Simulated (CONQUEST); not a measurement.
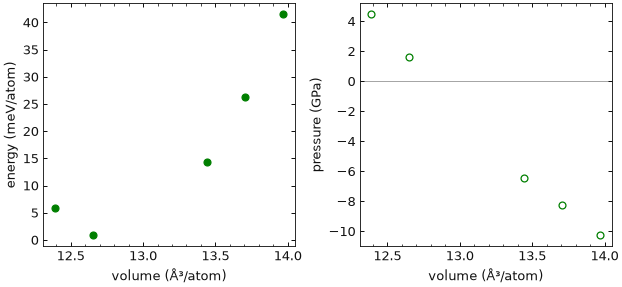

The figure shows the energy and pressure against volume for LiRh, space group P-6m2 (No. 187).

Cell as given: a = 2.652 Å, b = 4.327 Å, c = 4.594 Å, α = 90.00°, β = 90.00°, γ = 90.00°; 4 atoms.

Computed with CONQUEST 1.3: DFT in numerical atomic orbitals with pseudopotentials, no spin polarisation; energies at scaled volumes of the given cell, shape and fractions fixed, counted from the fit's minimum, third-order Birch-Murnaghan fit. Level: LDA.

- k mesh: 6×4×4
- occupations: Fermi–Dirac
- smearing width: 0.05 eV
- potentials: PseudoDojo NC LDA
- program settings: basis DZP, grid points 32,48,48

The points at volume 12.92 Å³/atom and 13.18 Å³/atom are left out of the plot. What values does the calculation give there?

```tsv
volume (Å³/atom)	energy (meV/atom)	pressure (GPa)
12.92	0.51	-1.26
13.18	5.17	-4.62
```

Caveats: coarse k mesh; shape and atomic fractions are frozen while scaling, which makes layered, chain and framework solids too stiff.

Time and hardware: the LDA equation of state behind this took 14 min of wall time on one thread of AMD EPYC 7R13 (Zen 3). The host was shared, so the time is rough.
